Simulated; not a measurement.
# CH6N2Si: single points with varied inputs

Aim: run CH6N2Si under a spread of inputs, and see what each costs and gives.

The runs use an electronic-structure code, Gaussian basis; the settings change from run to run.

**1. The geometry**

An earlier PBE0-D4 in a triple-zeta def2 set relaxation fixed the geometry.

SMILES `N/C=N/[SiH3]`, 10 atoms, charge 0, spin multiplicity 1.

Atoms are counted from 1 here; the program's logs count them from 0.

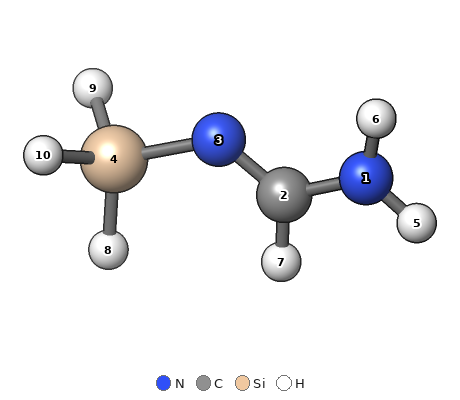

The structure; nitrogen blue, carbon grey, silicon light orange, hydrogen white; atoms are numbered from 1 in the order of the file.

Geometry (Å):

| atom | x (Å) | y (Å) | z (Å) |
| --- | --- | --- | --- |
| N1 | -0.9044 | 1.5457 | -1.1315 |
| C2 | -0.2751 | 0.4446 | -0.6708 |
| N3 | -0.0821 | 0.2171 | 0.5614 |
| Si4 | 0.7144 | -1.1708 | 1.1783 |
| H5 | -1.0457 | 1.6942 | -2.1123 |
| H6 | -1.2447 | 2.2249 | -0.4727 |
| H7 | 0.0476 | -0.2250 | -1.4843 |
| H8 | 1.1589 | -2.0977 | 0.0876 |
| H9 | -0.1967 | -1.9193 | 2.0846 |
| H10 | 1.9109 | -0.7648 | 1.9627 |

**2. BLYP/6-31++G****

This run has D3(BJ) with three-body dispersion, relativity set to none.

in.yaml reads:

```yaml
crystal:
  periodic: [false, false, false]
  atoms:
    - {symbol: N, position_ang: [-0.904385, 1.545743, -1.131544]}
    - {symbol: C, position_ang: [-0.275095, 0.444580, -0.670813]}
    - {symbol: N, position_ang: [-0.082113, 0.217071, 0.561368]}
    - {symbol: Si, position_ang: [0.714353, -1.170794, 1.178320]}
    - {symbol: H, position_ang: [-1.045678, 1.694199, -2.112303]}
    - {symbol: H, position_ang: [-1.244714, 2.224870, -0.472720]}
    - {symbol: H, position_ang: [0.047600, -0.224982, -1.484263]}
    - {symbol: H, position_ang: [1.158865, -2.097685, 0.087627]}
    - {symbol: H, position_ang: [-0.196742, -1.919295, 2.084568]}
    - {symbol: H, position_ang: [1.910909, -0.764805, 1.962660]}
basis:
  gaussian: {orbitals: "6-31++G**"}
hamiltonian: {xc: {name: BLYP}, dispersion: d3bjatm, pseudopotentials: {relativity: none}}
output: {forces: true}
```

Command:

```sh
$ dft run in.yaml --threads 2 --pin off --events-out ev --progress --plain --max-ram 4352MiB
```

The program printed, cut to the lines that bear on the results:

```text
Functional definition: BLYP
  name "BLYP"
  cite "Becke, Phys. Rev. A 38, 3098 (1988) doi:10.1103/PhysRevA.38.3098"
  cite "Lee, Yang & Parr, Phys. Rev. B 37, 785 (1988) doi:10.1103/PhysRevB.37.785"
[...]
1199 factors; their error is unknown
[...]
mean field -11990.74665568 eV, -440.6518119763 hartree, gradient 7.2e-5 eV, S^2 0.000000; 0 other end points of the search recorded, 0 dependent functions left out
[...]
reference -11990.74710925 eV, -440.6518286448 hartree; 20, 20 occupied and 96, 96 virtual orbitals, 1199 factors
Total energy: -11991.13842455 eV, -440.6662092165 hartree
Atom 0 at    -0.904385     1.545743    -1.131544 Å, force    -0.242563     0.427690    -0.234099 eV/Å
Atom 1 at    -0.275095     0.444580    -0.670813 Å, force     0.151543    -0.361131    -0.822026 eV/Å
Atom 2 at    -0.082113     0.217071     0.561368 Å, force    -0.059978     0.229224     1.179175 eV/Å
Atom 3 at     0.714353    -1.170794     1.178320 Å, force     0.288240    -0.492202     0.339738 eV/Å
Atom 4 at    -1.045678     1.694199    -2.112303 Å, force    -0.101868     0.122901    -0.569318 eV/Å
Atom 5 at    -1.244714     2.224870    -0.472720 Å, force    -0.205968     0.407124     0.346109 eV/Å
Atom 6 at     0.047600    -0.224982    -1.484263 Å, force     0.089804    -0.191463    -0.278458 eV/Å
Atom 7 at     1.158865    -2.097685     0.087627 Å, force     0.047346    -0.098445    -0.126212 eV/Å
Atom 8 at    -0.196742    -1.919295     2.084568 Å, force    -0.088795    -0.079885     0.088817 eV/Å
Atom 9 at     1.910909    -0.764805     1.962660 Å, force     0.122239     0.036187     0.076274 eV/Å
Dipole moment:    -0.198258     0.296358    -0.591316 e Å
```

Wall time 1.2 s (2 threads of Intel Xeon 6975P-C, shared host).

Largest force 1.203 eV/Å, dipole 3.32 D.

**3. HF/def2-SVPD**

Options: a point charge of 0.50 e beside it.

in.yaml, as its differences from that of step 2:

```diff
@@ -14,4 +14,3 @@
 basis:
-  gaussian: {orbitals: "6-31++G**"}
-hamiltonian: {xc: {name: BLYP}, dispersion: d3bjatm, pseudopotentials: {relativity: none}}
-output: {forces: true}
+  gaussian: {orbitals: def2-SVPD, point_charges: [{charge: 0.50, position_ang: [5.961, -0.787, 0.943]}]}
+hamiltonian: {xc: {name: HF}}
```

The command is unchanged.

The program printed:

```text
Functional definition: HF
  name "HF"
  cite "Fock, Z. Phys. 61, 126 (1930) doi:10.1007/BF01340294"
  parent pbe
  exchange = exact_x
  correlation = 0
1349 factors; their error is unknown
mean field evaluation 1: about -11942.6957 eV, gradient 3.5e1 eV
mean field evaluation 2: about -11944.9335 eV, gradient 2.0e1 eV
mean field evaluation 4: about -11945.8414 eV, gradient 1.4e0 eV
mean field evaluation 8: about -11945.8480 eV, gradient 4.2e-2 eV
mean field -11946.20359708 eV, -439.0148847650 hartree, gradient 2.3e-5 eV, S^2 0.000000; 0 other end points of the search recorded, 0 dependent functions left out
reference -11946.20359708 eV, -439.0148847650 hartree; 20, 20 occupied and 112, 112 virtual orbitals, 1349 factors
Total energy: -11946.20359708 eV, -439.0148847650 hartree
```

Wall time 0.35 s (2 threads of Intel Xeon 6975P-C, shared host).

**4. r2SCAN/6-31++G****

This run has atoms shaken by 0.08 Å, finite nuclei, rVV10 dispersion.

in.yaml reads:

```yaml
crystal:
  periodic: [false, false, false]
  atoms:
    - {symbol: N, position_ang: [-0.863122, 1.555409, -1.115874]}
    - {symbol: C, position_ang: [-0.384081, 0.297758, -0.474262]}
    - {symbol: N, position_ang: [-0.159746, 0.166453, 0.586241]}
    - {symbol: Si, position_ang: [0.549620, -1.154221, 1.104403]}
    - {symbol: H, position_ang: [-1.008538, 1.746124, -2.250073]}
    - {symbol: H, position_ang: [-1.281599, 2.192890, -0.360257]}
    - {symbol: H, position_ang: [0.032207, -0.318640, -1.511905]}
    - {symbol: H, position_ang: [1.202170, -2.005626, 0.255534]}
    - {symbol: H, position_ang: [-0.264032, -1.834330, 2.204170]}
    - {symbol: H, position_ang: [2.063944, -0.709512, 2.050350]}
basis:
  gaussian: {orbitals: "6-31++G**", nuclear_model: gaussian}
hamiltonian: {xc: {name: r2SCAN}, dispersion: rvv10}
output: {forces: true}
```

Same command.

The program printed, cut to the lines that bear on the results:

```text
Functional definition: r2SCAN+rVV10
  name "r2SCAN+rVV10"
  cite "Furness, Kaplan, Ning, Perdew & Sun, J. Phys. Chem. Lett. 11, 8208 (2020) doi:10.1021/acs.jpclett.0c02405"
  cite "Furness, Kaplan, Ning, Perdew & Sun, J. Phys. Chem. Lett. 11, 9248 (2020) doi:10.1021/acs.jpclett.0c03077"
  cite "Vydrov & Van Voorhis, J. Chem. Phys. 133, 244103 (2010) doi:10.1063/1.3521275"
  cite "Sabatini, Gorni & de Gironcoli, Phys. Rev. B 87, 041108(R) (2013) doi:10.1103/PhysRevB.87.041108"
  cite "Ning et al., Phys. Rev. B 106, 075422 (2022) doi:10.1103/PhysRevB.106.075422"
  parent "r2scan"
[...]
1199 factors; their error is unknown
[...]
mean field -11983.25656933 eV, -440.3765563799 hartree, gradient 1.3e-5 eV, S^2 0.000000; 0 other end points of the search recorded, 0 dependent functions left out
[...]
Atom 0 at    -0.863122     1.555409    -1.115874 Å, force    -0.751424    -0.202427    -0.148467 eV/Å
Atom 1 at    -0.384081     0.297758    -0.474262 Å, force    -3.160074     5.375328   -25.781804 eV/Å
Atom 2 at    -0.159746     0.166453     0.586241 Å, force     1.454528     0.341549    18.063269 eV/Å
Atom 3 at     0.549620    -1.154221     1.104403 Å, force     4.083441    -2.298216     7.436524 eV/Å
Atom 4 at    -1.008538     1.746124    -2.250073 Å, force     0.331633    -0.991312     4.481415 eV/Å
Atom 5 at    -1.281599     2.192890    -0.360257 Å, force     0.626157    -0.738862    -2.080704 eV/Å
Atom 6 at     0.032207    -0.318640    -1.511905 Å, force    -1.064632     0.541327     2.448439 eV/Å
Atom 7 at     1.202170    -2.005626     0.255534 Å, force     0.640281    -1.709246    -2.269148 eV/Å
Atom 8 at    -0.264032    -1.834330     2.204170 Å, force     0.228121     0.147264    -0.779246 eV/Å
Atom 9 at     2.063944    -0.709512     2.050350 Å, force    -2.388029    -0.465405    -1.370278 eV/Å
Dipole moment:    -0.363491     0.107747    -0.547600 e Å
```

Run time: 3 s. Hardware: 2 threads of Intel Xeon 6975P-C, shared host.

Largest force 26.525 eV/Å, dipole 3.20 D.

**5. SPW92/def2-TZVPP**

in.yaml reads:

```yaml
crystal:
  periodic: [false, false, false]
  atoms:
    - {symbol: N, position_ang: [-0.904385, 1.545743, -1.131544]}
    - {symbol: C, position_ang: [-0.275095, 0.444580, -0.670813]}
    - {symbol: N, position_ang: [-0.082113, 0.217071, 0.561368]}
    - {symbol: Si, position_ang: [0.714353, -1.170794, 1.178320]}
    - {symbol: H, position_ang: [-1.045678, 1.694199, -2.112303]}
    - {symbol: H, position_ang: [-1.244714, 2.224870, -0.472720]}
    - {symbol: H, position_ang: [0.047600, -0.224982, -1.484263]}
    - {symbol: H, position_ang: [1.158865, -2.097685, 0.087627]}
    - {symbol: H, position_ang: [-0.196742, -1.919295, 2.084568]}
    - {symbol: H, position_ang: [1.910909, -0.764805, 1.962660]}
basis:
  gaussian: {orbitals: def2-TZVPP}
hamiltonian: {xc: {name: SPW92}}
```

The command is unchanged.

The program printed:

```text
Functional definition: SPW92
  name "SPW92"
  cite "Dirac, Proc. Camb. Phil. Soc. 26, 376 (1930) doi:10.1017/S0305004100016108"
  cite "Slater, Phys. Rev. 81, 385 (1951) doi:10.1103/PhysRev.81.385"
  cite "Perdew & Wang, Phys. Rev. B 45, 13244 (1992) doi:10.1103/PhysRevB.45.13244"
  exchange = slater_x
  correlation = pw_c
1132 factors; their error is unknown
mean field evaluation 1: about -11914.9446 eV, gradient 8.1e1 eV
mean field evaluation 2: about -11862.1477 eV, gradient 1.6e2 eV
mean field evaluation 4: about -11926.5425 eV, gradient 2.8e1 eV
mean field evaluation 8: about -11928.0984 eV, gradient 1.7e-1 eV
mean field evaluation 16: about -11928.0771 eV, gradient 1.1e-4 eV
mean field -11928.07705816 eV, -438.3487467463 hartree, gradient 5.0e-5 eV, S^2 0.000000; 0 other end points of the search recorded, 0 dependent functions left out
reference -11928.07709760 eV, -438.3487481957 hartree; 20, 20 occupied and 199, 199 virtual orbitals, 1132 factors
Total energy: -11928.07709760 eV, -438.3487481957 hartree
```

Wall time 0.8 s (2 threads of Intel Xeon 6975P-C, shared host).

**6. BHLYP/6-31++G****

This run has charge -1, multiplicity 2, atoms shaken by 0.08 Å, density fitting with cc-pVTZ-jkfit, D4 dispersion, relativity set to none, the search for lower states set to light.

in.yaml reads:

```yaml
crystal:
  periodic: [false, false, false]
  atoms:
    - {symbol: N, position_ang: [-0.883170, 1.590368, -1.066235]}
    - {symbol: C, position_ang: [-0.212625, 0.396928, -0.667806]}
    - {symbol: N, position_ang: [-0.257136, 0.254922, 0.639812]}
    - {symbol: Si, position_ang: [0.761950, -1.200430, 1.140596]}
    - {symbol: H, position_ang: [-1.018739, 1.898146, -2.143668]}
    - {symbol: H, position_ang: [-1.214521, 2.284319, -0.571603]}
    - {symbol: H, position_ang: [0.062825, -0.209142, -1.436942]}
    - {symbol: H, position_ang: [1.313744, -2.105479, 0.209862]}
    - {symbol: H, position_ang: [-0.131454, -1.803590, 2.093349]}
    - {symbol: H, position_ang: [1.814993, -0.713555, 1.986356]}
basis:
  gaussian: {orbitals: "6-31++G**", fitting: {mean_field: cc-pVTZ-jkfit}}
total_charge: -1
magnetization: {spin_polarized: true, initial_magnetization: 1}
hamiltonian: {xc: {name: BHLYP}, dispersion: d4, pseudopotentials: {relativity: none}}
scf: {lower_state_search: light}
```

Same command.

The program printed:

```text
Functional definition: BHLYP
  name "BHLYP"
  cite "Becke, J. Chem. Phys. 98, 1372 (1993) doi:10.1063/1.464304"
  cite "Becke, Phys. Rev. A 38, 3098 (1988) doi:10.1103/PhysRevA.38.3098"
  cite "Lee, Yang & Parr, Phys. Rev. B 37, 785 (1988) doi:10.1103/PhysRevB.37.785"
  parameter a = 0.5
  exchange = (1 - a)*b88_x + a*exact_x
  correlation = lyp_c
538 factors; integrals over basis functions are off by at most 1.6e-1 eV
mean field evaluation 1: about -11982.3805 eV, gradient 3.0e1 eV
mean field evaluation 2: about -11972.5619 eV, gradient 5.3e1 eV
mean field evaluation 4: about -11986.8825 eV, gradient 6.6e0 eV
mean field evaluation 8: about -11987.6365 eV, gradient 1.7e0 eV
mean field evaluation 16: about -11987.6972 eV, gradient 1.4e-2 eV
mean field evaluation 32: about -11987.6973 eV, gradient 1.5e-5 eV
mean field -11987.69725742 eV, -440.5397486573 hartree, gradient 1.5e-5 eV, S^2 0.750174; 7 other end points of the search recorded, 0 dependent functions left out
reference -11987.69743631 eV, -440.5397552314 hartree; 21, 20 occupied and 95, 96 virtual orbitals, 538 factors
Total energy: -11987.93946840 eV, -440.5486497466 hartree
```

Wall time 3.4 s (2 threads of Intel Xeon 6975P-C, shared host).

⟨S²⟩ 0.750.

(Continued in part 2 of 2.)
